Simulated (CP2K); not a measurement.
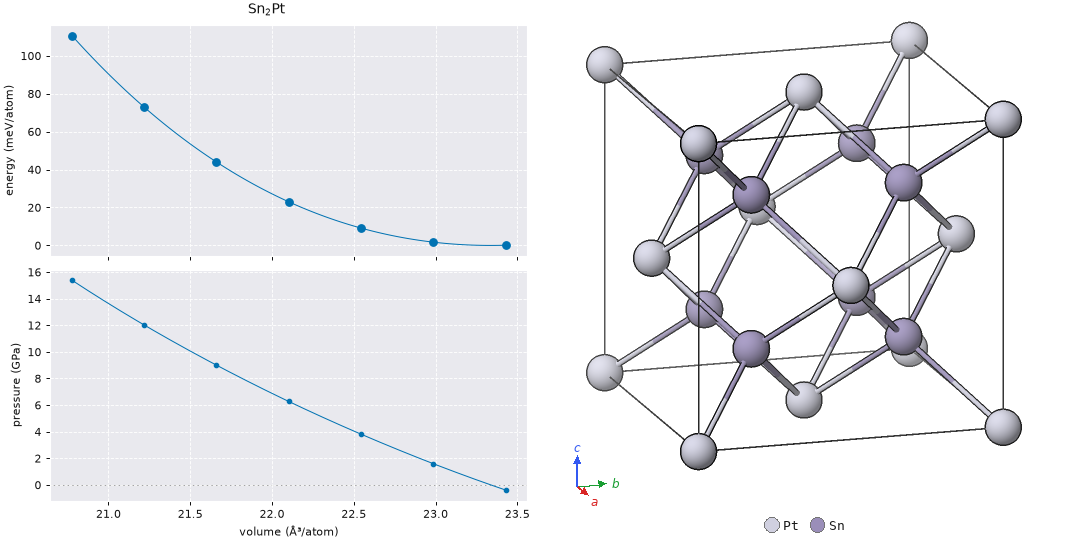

The figure shows the energy and pressure against volume for Sn₂Pt, space group Fm-3m (No. 225). The conventional cell is drawn beside the plot.

Structure:
```xyz
3
Lattice="4.5432 0.0000 0.0000 2.2716 3.9345 0.0000 2.2716 1.3115 3.7095" Properties=species:S:1:pos:R:3 pbc="T T T"
Pt    0.0000    0.0000    0.0000
Sn    6.8147    3.9345    2.7821
Sn    2.2716    1.3115    0.9274
```

Method: DFT in Gaussian orbitals with a plane-wave density, no spin polarisation; energies at scaled volumes of the given cell, shape and fractions fixed, counted from the fit's minimum, third-order Birch-Murnaghan fit (CP2K 2026.2). Level: PBEsol.

k mesh 7×7×7; occupations Fermi–Dirac; smearing width 0.05 eV; potentials GTH PBE with UZH TZVP basis; density cutoff 6123 eV; program settings ngrids 4, basis sets Pt TZVP-MOLOPT-PBE-GTH-q18, basis sets Sn TZVP-MOLOPT-PBE-GTH-q4, cutoff ry 450 Ry, rel cutoff ry 60 Ry.

**What equilibrium volume and bulk modulus follow from the curve?**

A third-order Birch–Murnaghan fit gives V0 = 23.34 Å³/atom, B0 = 102 GPa and B′ = 4.5.

**What does the pressure do across the range?**

It falls from 15.39 GPa at volume 20.78 Å³/atom to −0.39 GPa at 23.43 Å³/atom, and changes sign near 23.34 Å³/atom.

Caveats: the fit and the printed pressures don't fully agree, or the minimum lies near the end of the range; spin-orbit coupling left out, heavy elements.

Run time: the PBEsol equation of state behind this (3 atoms in its input) took 4.9 min of wall time on one thread of Arm Neoverse V1. The host was shared with other jobs.
